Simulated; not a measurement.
# BSiH₂ (doublet): PBE, BLYP, r2SCAN, B97M-V, PBE0, B3LYP, wB97M-V, B2PLYP over vertical spin and charge gaps, def2-QZVPP

How well do these functionals follow the top wave-function level for BSiH₂ (doublet) over vertical spin and charge gaps?

Computed with an electronic-structure code, Gaussian basis. Level: def2-QZVPP, all electrons in the functionals, frozen cores in the correlation of double hybrids and RPA.

To be run: PBE, BLYP, r2SCAN, B97M-V, PBE0, B3LYP, wB97M-V, B2PLYP, at charge 0, doublet; charge 0, quartet; charge 1, singlet; charge 1, triplet.

2 further runs of the same task are left out: 2 set aside as unsound or not needed. Runs told in other sessions of the task aren't counted.

## (1) The geometry

The geometry is a PBE0/def2-TZVP stationary point (not a proven minimum).

4 atoms, charge 0, spin multiplicity 2.

Atoms are counted from 1 here; the program's logs count them from 0.

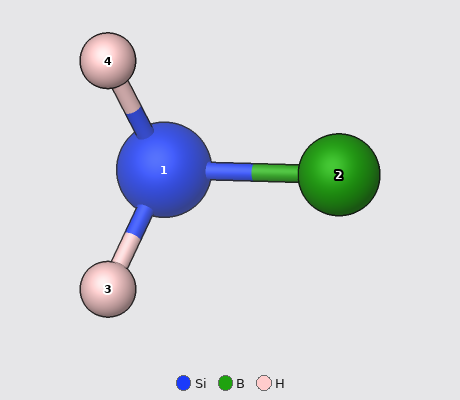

The geometry (silicon blue, boron green, hydrogen pink); atoms are numbered from 1 in the order of the file.

No dispersion term is added; B97M-V, wB97M-V hold VV10 nonlocal correlation. B3LYP takes the VWN-RPA correlation.

The geometry shown and the zero of energy belong to the point charge 0, doublet. The yardstick, UCCSD(T), and other wave-function levels (R restricted, U unrestricted, valence and pair active spaces) come from earlier runs.

## (2) PBE, charge 0, doublet

The input, in.yaml:

```yaml
crystal:
  periodic: [false, false, false]
  atoms:
    - {symbol: Si, position_ang: [-0.085001, 0.000000, 0.494288]}
    - {symbol: B, position_ang: [0.088473, -0.000001, -1.451856]}
    - {symbol: H, position_ang: [0.709774, -1.206838, 0.899706]}
    - {symbol: H, position_ang: [0.709775, 1.206839, 0.899704]}
basis:
  gaussian: {orbitals: "def2-QZVPP.json"}
magnetization: {spin_polarized: true, initial_magnetization: 1}
hamiltonian: {xc: {name: PBE}}
output: {orbitals: {seedname: orbitals}}
```

Launch:

```
dft run in.yaml --threads 1 --pin off --events-out ev --progress --plain --max-ram 2393MiB
```

The program printed (excerpt; [...] marks lines left out):

```text
Functional definition: PBE
  name "PBE"
  cite "Perdew, Burke & Ernzerhof, Phys. Rev. Lett. 77, 3865 (1996) doi:10.1103/PhysRevLett.77.3865"
  parent pbe
[...]
678 factors; their error is unknown
[...]
mean field -8576.64468342 eV, -315.1858786570 hartree, gradient 9.3e-6 eV, S^2 0.759268; 7 other end points of the search recorded, 0 dependent functions left out
reference -8576.64472698 eV, -315.1858802578 hartree; 11, 10 occupied and 176, 177 virtual orbitals, 678 factors
Total energy: -8576.64472698 eV, -315.1858802578 hartree
```

Run time: 13 s. Hardware: 1 thread of Arm Neoverse V1, shared host; peak memory 0.3 GiB.

From the report: ⟨S²⟩ of the determinant 0.759 (pure doublet: 0.75).

## (3) PBE, charge 0, quartet

Changes to in.yaml since step 2:

```diff
@@ -9,3 +9,3 @@
   gaussian: {orbitals: "def2-QZVPP.json"}
-magnetization: {spin_polarized: true, initial_magnetization: 1}
+magnetization: {spin_polarized: true, initial_magnetization: 3}
 hamiltonian: {xc: {name: PBE}}
```

Launched as before.

The program printed (excerpt; [...] marks lines left out):

```text
Functional definition: PBE
  name "PBE"
  cite "Perdew, Burke & Ernzerhof, Phys. Rev. Lett. 77, 3865 (1996) doi:10.1103/PhysRevLett.77.3865"
  parent pbe
[...]
678 factors; their error is unknown
[...]
mean field -8575.41632334 eV, -315.1407372568 hartree, gradient 2.8e-5 eV, S^2 3.754105; 4 other end points of the search recorded, 0 dependent functions left out
reference -8575.41637143 eV, -315.1407390241 hartree; 12, 9 occupied and 175, 178 virtual orbitals, 678 factors
Total energy: -8575.41637143 eV, -315.1407390241 hartree
```

Run time: 9 s. Hardware: 1 thread of Arm Neoverse V1, shared host; peak memory 0.3 GiB.

From the report: ⟨S²⟩ of the determinant 3.754 (pure quartet: 3.75).

From charge 0, doublet: +28.3 kcal/mol.

## (4) PBE, charge 1, singlet

Changes to in.yaml since step 3:

```diff
@@ -9,3 +9,4 @@
   gaussian: {orbitals: "def2-QZVPP.json"}
-magnetization: {spin_polarized: true, initial_magnetization: 3}
+total_charge: 1
+magnetization: {spin_polarized: true, initial_magnetization: 0}
 hamiltonian: {xc: {name: PBE}}
```

Launched as before.

The program printed (excerpt; [...] marks lines left out):

```text
Functional definition: PBE
  name "PBE"
  cite "Perdew, Burke & Ernzerhof, Phys. Rev. Lett. 77, 3865 (1996) doi:10.1103/PhysRevLett.77.3865"
  parent pbe
[...]
678 factors; their error is unknown
[...]
mean field -8567.95996631 eV, -314.8667211902 hartree, gradient 2.5e-5 eV, S^2 0.772920; 4 other end points of the search recorded, 0 dependent functions left out
reference -8567.96001257 eV, -314.8667228902 hartree; 10, 10 occupied and 177, 177 virtual orbitals, 678 factors
Total energy: -8567.96001257 eV, -314.8667228902 hartree
```

It took 14 s on 1 thread of Arm Neoverse V1, shared host; peak memory 0.31 GiB.

From the report: ⟨S²⟩ of the determinant 0.773 (pure singlet: 0.00). The determinant of PBE (⟨S²⟩ 0.77) is far from a pure spin state, so its energy mixes those of several spin states; that is harmless only where they are near-degenerate.

From charge 0, doublet: +200.3 kcal/mol.

## (5) PBE, charge 1, triplet

Changes to in.yaml since step 4:

```diff
@@ -10,3 +10,3 @@
 total_charge: 1
-magnetization: {spin_polarized: true, initial_magnetization: 0}
+magnetization: {spin_polarized: true, initial_magnetization: 2}
 hamiltonian: {xc: {name: PBE}}
```

The command is unchanged.

The program printed (excerpt; [...] marks lines left out):

```text
Functional definition: PBE
  name "PBE"
  cite "Perdew, Burke & Ernzerhof, Phys. Rev. Lett. 77, 3865 (1996) doi:10.1103/PhysRevLett.77.3865"
  parent pbe
[...]
678 factors; their error is unknown
[...]
mean field -8567.88948278 eV, -314.8641309683 hartree, gradient 8.6e-5 eV, S^2 2.005883; 3 other end points of the search recorded, 0 dependent functions left out
reference -8567.88953121 eV, -314.8641327478 hartree; 11, 9 occupied and 176, 178 virtual orbitals, 678 factors
Total energy: -8567.88953121 eV, -314.8641327478 hartree
```

It took 8 s on 1 thread of Arm Neoverse V1, shared host; peak memory 0.3 GiB.

From the report: ⟨S²⟩ of the determinant 2.006 (pure triplet: 2.00).

From charge 0, doublet: +201.9 kcal/mol.

## (6) BLYP, charge 0, doublet

Changes to in.yaml since step 5:

```diff
@@ -9,5 +9,3 @@
   gaussian: {orbitals: "def2-QZVPP.json"}
-total_charge: 1
-magnetization: {spin_polarized: true, initial_magnetization: 2}
-hamiltonian: {xc: {name: PBE}}
-output: {orbitals: {seedname: orbitals}}
+magnetization: {spin_polarized: true, initial_magnetization: 1}
+hamiltonian: {xc: {name: BLYP}}
```

Launched as before.

The program printed (excerpt; [...] marks lines left out):

```text
Functional definition: BLYP
  name "BLYP"
  cite "Becke, Phys. Rev. A 38, 3098 (1988) doi:10.1103/PhysRevA.38.3098"
  cite "Lee, Yang & Parr, Phys. Rev. B 37, 785 (1988) doi:10.1103/PhysRevB.37.785"
[...]
678 factors; their error is unknown
[...]
mean field -8581.70031008 eV, -315.3716695102 hartree, gradient 2.7e-5 eV, S^2 0.758636; 7 other end points of the search recorded, 0 dependent functions left out
reference -8581.70061521 eV, -315.3716807235 hartree; 11, 10 occupied and 176, 177 virtual orbitals, 678 factors
Total energy: -8581.70061521 eV, -315.3716807235 hartree
```

Run time: 14 s. Hardware: 1 thread of Arm Neoverse V1, shared host; peak memory 0.3 GiB.

From the report: ⟨S²⟩ of the determinant 0.759 (pure doublet: 0.75).

## (7) BLYP, charge 0, quartet

Changes to in.yaml since step 6:

```diff
@@ -9,3 +9,3 @@
   gaussian: {orbitals: "def2-QZVPP.json"}
-magnetization: {spin_polarized: true, initial_magnetization: 1}
+magnetization: {spin_polarized: true, initial_magnetization: 3}
 hamiltonian: {xc: {name: BLYP}}
```

Launched as before.

The program printed (excerpt; [...] marks lines left out):

```text
Functional definition: BLYP
  name "BLYP"
  cite "Becke, Phys. Rev. A 38, 3098 (1988) doi:10.1103/PhysRevA.38.3098"
  cite "Lee, Yang & Parr, Phys. Rev. B 37, 785 (1988) doi:10.1103/PhysRevB.37.785"
[...]
678 factors; their error is unknown
[...]
mean field -8580.28283371 eV, -315.3195782143 hartree, gradient 1.5e-5 eV, S^2 3.753373; 4 other end points of the search recorded, 0 dependent functions left out
reference -8580.28314106 eV, -315.3195895090 hartree; 12, 9 occupied and 175, 178 virtual orbitals, 678 factors
Total energy: -8580.28314106 eV, -315.3195895090 hartree
```

Wall time 10 s (1 thread of Arm Neoverse V1, shared host); peak memory 0.31 GiB.

From the report: ⟨S²⟩ of the determinant 3.753 (pure quartet: 3.75).

From charge 0, doublet: +32.7 kcal/mol.

## (8) BLYP, charge 1, singlet

Changes to in.yaml since step 7:

```diff
@@ -9,3 +9,4 @@
   gaussian: {orbitals: "def2-QZVPP.json"}
-magnetization: {spin_polarized: true, initial_magnetization: 3}
+total_charge: 1
+magnetization: {spin_polarized: true, initial_magnetization: 0}
 hamiltonian: {xc: {name: BLYP}}
```

Launched as before.

The program printed (excerpt; [...] marks lines left out):

```text
Functional definition: BLYP
  name "BLYP"
  cite "Becke, Phys. Rev. A 38, 3098 (1988) doi:10.1103/PhysRevA.38.3098"
  cite "Lee, Yang & Parr, Phys. Rev. B 37, 785 (1988) doi:10.1103/PhysRevB.37.785"
[...]
678 factors; their error is unknown
[...]
mean field -8573.13391216 eV, -315.0568601931 hartree, gradient 1.6e-5 eV, S^2 0.717642; 5 other end points of the search recorded, 0 dependent functions left out
reference -8573.13421923 eV, -315.0568714776 hartree; 10, 10 occupied and 177, 177 virtual orbitals, 678 factors
Total energy: -8573.13421923 eV, -315.0568714776 hartree
```

Run time: 19 s. Hardware: 1 thread of Arm Neoverse V1, shared host; peak memory 0.33 GiB.

From the report: ⟨S²⟩ of the determinant 0.718 (pure singlet: 0.00). The determinant of BLYP (⟨S²⟩ 0.72) is far from a pure spin state, so its energy mixes those of several spin states; that is harmless only where they are near-degenerate.

From charge 0, doublet: +197.5 kcal/mol.

## (9) BLYP, charge 1, triplet

Changes to in.yaml since step 8:

```diff
@@ -10,3 +10,3 @@
 total_charge: 1
-magnetization: {spin_polarized: true, initial_magnetization: 0}
+magnetization: {spin_polarized: true, initial_magnetization: 2}
 hamiltonian: {xc: {name: BLYP}}
```

Same command.

The program printed (excerpt; [...] marks lines left out):

```text
Functional definition: BLYP
  name "BLYP"
  cite "Becke, Phys. Rev. A 38, 3098 (1988) doi:10.1103/PhysRevA.38.3098"
  cite "Lee, Yang & Parr, Phys. Rev. B 37, 785 (1988) doi:10.1103/PhysRevB.37.785"
[...]
678 factors; their error is unknown
[...]
mean field -8573.00026250 eV, -315.0519486587 hartree, gradient 1.7e-5 eV, S^2 2.003990; 3 other end points of the search recorded, 0 dependent functions left out
reference -8573.00057192 eV, -315.0519600296 hartree; 11, 9 occupied and 176, 178 virtual orbitals, 678 factors
Total energy: -8573.00057192 eV, -315.0519600296 hartree
```

Run time: 8.5 s. Hardware: 1 thread of Arm Neoverse V1, shared host; peak memory 0.3 GiB.

From the report: ⟨S²⟩ of the determinant 2.004 (pure triplet: 2.00).

From charge 0, doublet: +200.6 kcal/mol.

## (10) r2SCAN, charge 0, doublet

Changes to in.yaml since step 9:

```diff
@@ -9,4 +9,3 @@
   gaussian: {orbitals: "def2-QZVPP.json"}
-total_charge: 1
-magnetization: {spin_polarized: true, initial_magnetization: 2}
-hamiltonian: {xc: {name: BLYP}}
+magnetization: {spin_polarized: true, initial_magnetization: 1}
+hamiltonian: {xc: {name: r2SCAN}}
```

The command is unchanged.

The program printed (excerpt; [...] marks lines left out):

```text
Functional definition: r2SCAN
  name "r2SCAN"
  cite "Furness, Kaplan, Ning, Perdew & Sun, J. Phys. Chem. Lett. 11, 8208 (2020) doi:10.1021/acs.jpclett.0c02405"
  cite "Furness, Kaplan, Ning, Perdew & Sun, J. Phys. Chem. Lett. 11, 9248 (2020) doi:10.1021/acs.jpclett.0c03077"
  parent r2scan
[...]
678 factors; their error is unknown
[...]
mean field -8580.61777144 eV, -315.3318869489 hartree, gradient 4.7e-6 eV, S^2 0.781453; 4 other end points of the search recorded, 0 dependent functions left out
reference -8580.61778998 eV, -315.3318876300 hartree; 11, 10 occupied and 176, 177 virtual orbitals, 678 factors
Total energy: -8580.61778998 eV, -315.3318876300 hartree
```

Wall time 23 s (1 thread of Arm Neoverse V1, shared host); peak memory 0.36 GiB.

From the report: ⟨S²⟩ of the determinant 0.781 (pure doublet: 0.75).

## (11) r2SCAN, charge 0, quartet

Changes to in.yaml since step 10:

```diff
@@ -9,3 +9,3 @@
   gaussian: {orbitals: "def2-QZVPP.json"}
-magnetization: {spin_polarized: true, initial_magnetization: 1}
+magnetization: {spin_polarized: true, initial_magnetization: 3}
 hamiltonian: {xc: {name: r2SCAN}}
```

Same command.

The program printed (excerpt; [...] marks lines left out):

```text
Functional definition: r2SCAN
  name "r2SCAN"
  cite "Furness, Kaplan, Ning, Perdew & Sun, J. Phys. Chem. Lett. 11, 8208 (2020) doi:10.1021/acs.jpclett.0c02405"
  cite "Furness, Kaplan, Ning, Perdew & Sun, J. Phys. Chem. Lett. 11, 9248 (2020) doi:10.1021/acs.jpclett.0c03077"
  parent r2scan
[...]
678 factors; their error is unknown
[...]
mean field -8579.67483075 eV, -315.2972345176 hartree, gradient 2.7e-5 eV, S^2 3.758940; 4 other end points of the search recorded, 0 dependent functions left out
reference -8579.67485071 eV, -315.2972352512 hartree; 12, 9 occupied and 175, 178 virtual orbitals, 678 factors
Total energy: -8579.67485071 eV, -315.2972352512 hartree
```

Run time: 17 s. Hardware: 1 thread of Arm Neoverse V1, shared host; peak memory 0.34 GiB.

From the report: ⟨S²⟩ of the determinant 3.759 (pure quartet: 3.75).

From charge 0, doublet: +21.7 kcal/mol.

## (12) r2SCAN, charge 1, singlet

Changes to in.yaml since step 11:

```diff
@@ -9,3 +9,4 @@
   gaussian: {orbitals: "def2-QZVPP.json"}
-magnetization: {spin_polarized: true, initial_magnetization: 3}
+total_charge: 1
+magnetization: {spin_polarized: true, initial_magnetization: 0}
 hamiltonian: {xc: {name: r2SCAN}}
```

Launched as before.

The program printed (excerpt; [...] marks lines left out):

```text
Functional definition: r2SCAN
  name "r2SCAN"
  cite "Furness, Kaplan, Ning, Perdew & Sun, J. Phys. Chem. Lett. 11, 8208 (2020) doi:10.1021/acs.jpclett.0c02405"
  cite "Furness, Kaplan, Ning, Perdew & Sun, J. Phys. Chem. Lett. 11, 9248 (2020) doi:10.1021/acs.jpclett.0c03077"
  parent r2scan
[...]
678 factors; their error is unknown
[...]
mean field -8572.03306365 eV, -315.0164047565 hartree, gradient 4.5e-5 eV, S^2 0.876838; 5 other end points of the search recorded, 0 dependent functions left out
reference -8572.03308074 eV, -315.0164053845 hartree; 10, 10 occupied and 177, 177 virtual orbitals, 678 factors
Total energy: -8572.03308074 eV, -315.0164053845 hartree
```

Run time: 31 s. Hardware: 1 thread of Arm Neoverse V1, shared host; peak memory 0.4 GiB.

From the report: ⟨S²⟩ of the determinant 0.877 (pure singlet: 0.00). The determinant of r2SCAN (⟨S²⟩ 0.88) is far from a pure spin state, so its energy mixes those of several spin states; that is harmless only where they are near-degenerate.

From charge 0, doublet: +198.0 kcal/mol.

## (13) r2SCAN, charge 1, triplet

Changes to in.yaml since step 12:

```diff
@@ -10,3 +10,3 @@
 total_charge: 1
-magnetization: {spin_polarized: true, initial_magnetization: 0}
+magnetization: {spin_polarized: true, initial_magnetization: 2}
 hamiltonian: {xc: {name: r2SCAN}}
```

Same command.

The program printed (excerpt; [...] marks lines left out):

```text
Functional definition: r2SCAN
  name "r2SCAN"
  cite "Furness, Kaplan, Ning, Perdew & Sun, J. Phys. Chem. Lett. 11, 8208 (2020) doi:10.1021/acs.jpclett.0c02405"
  cite "Furness, Kaplan, Ning, Perdew & Sun, J. Phys. Chem. Lett. 11, 9248 (2020) doi:10.1021/acs.jpclett.0c03077"
  parent r2scan
[...]
678 factors; their error is unknown
[...]
mean field -8572.02346643 eV, -315.0160520651 hartree, gradient 6.5e-5 eV, S^2 2.011310; 0 other end points of the search recorded, 0 dependent functions left out
reference -8572.02348379 eV, -315.0160527030 hartree; 11, 9 occupied and 176, 178 virtual orbitals, 678 factors
Total energy: -8572.02348379 eV, -315.0160527030 hartree
```

It took 8.5 s on 1 thread of Arm Neoverse V1, shared host; peak memory 0.32 GiB.

From the report: ⟨S²⟩ of the determinant 2.011 (pure triplet: 2.00).

From charge 0, doublet: +198.2 kcal/mol.

(Continued in part 2 of 3.)
